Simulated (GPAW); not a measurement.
TePb (Fm-3m), treated twice.

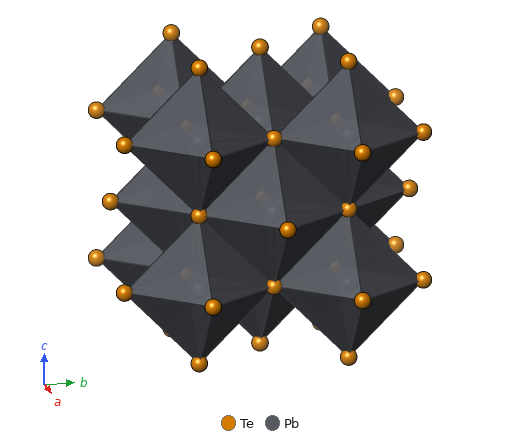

The structure (tellurium orange, lead dark grey). Some periodic images of atoms are drawn too.

The structure is cubic, space group Fm-3m (No. 225). Conventional cell: a = 6.462 Å, b = 6.462 Å, c = 6.462 Å, α = 90.00°, β = 90.00°, γ = 90.00°. Te has 6 Pb at 3.23 Å nearest. Nearest to Pb lie 6 Te at 3.23 Å. Farther neighbours and most contacts between anions are not listed.

```
Te Pb
1.0
     0.00000    3.23100    3.23100
     3.23100    0.00000    3.23100
     3.23100    3.23100    0.00000
Te Pb
1 1
Direct
  0.50000 0.50000 0.50000
  0.00000 0.00000 0.00000
```

The cell and positions come from the Crystallography Open Database and are kept as given unless a step says otherwise. Spin-orbit coupling is left out unless a run names it.

The first (GPAW, G0W0 on PBE, PAW, 4×4×4 mesh, 369 bands, screening to 180 eV, Godby-Needs plasmon pole) moved the gap on the mesh from 0.69 eV to 0.86 eV.

Question: What gap does the second give (GPAW, one-shot Hartree-Fock on PBE, PAW, 4×4×4 mesh, static)?

4.48 eV, that is +3.62 eV from the first. Without screening, exchange opens the gap far too much.

The 4×4×4 mesh is coarse for this cell, which bears on the long-range parts of exchange and screening.

Wall times in the study that this comes from, which may hold more runs than are used here (GPAW, TePb, 2 atoms, cutoff 450 eV), all on 4 MPI ranks of AMD EPYC 9R45 (Zen 5), shared host:

| run | level | k-mesh | bands | screening cutoff | frequencies | wall time |
| --- | --- | --- | --- | --- | --- | --- |
| SCF | PBE | 6×6×6 | – | – | – | 3.8 s |
| states at fixed density | PBE | 4×4×4 | 805 | – | – | 6.6 s |
| G0W0 | PBE | 4×4×4 | 369 | 180 eV | plasmon pole | 2.5 min |
| hybrid levels | Hartree-Fock on PBE | 4×4×4 | – | – | – | 3.1 s |

Each time is that of one step. Some steps read the files of earlier runs, which need not all be listed here.

[Paths, hosts, dates, memory and timing lines, banners, echoed tables and standing remarks are left out of the program output.]

[Logs are printed without paths, hosts, clocks, repeated set-up lines and the standing remarks that a program may print on its own settings, such as how far it seeks lower states.]

[Runs of the session that timed out or met a known fault of the program may be left out.]

[Hosts, paths, dates, database ids (printed as entryN), source tags and the programs' standing remarks are cut or masked in the printed files.]
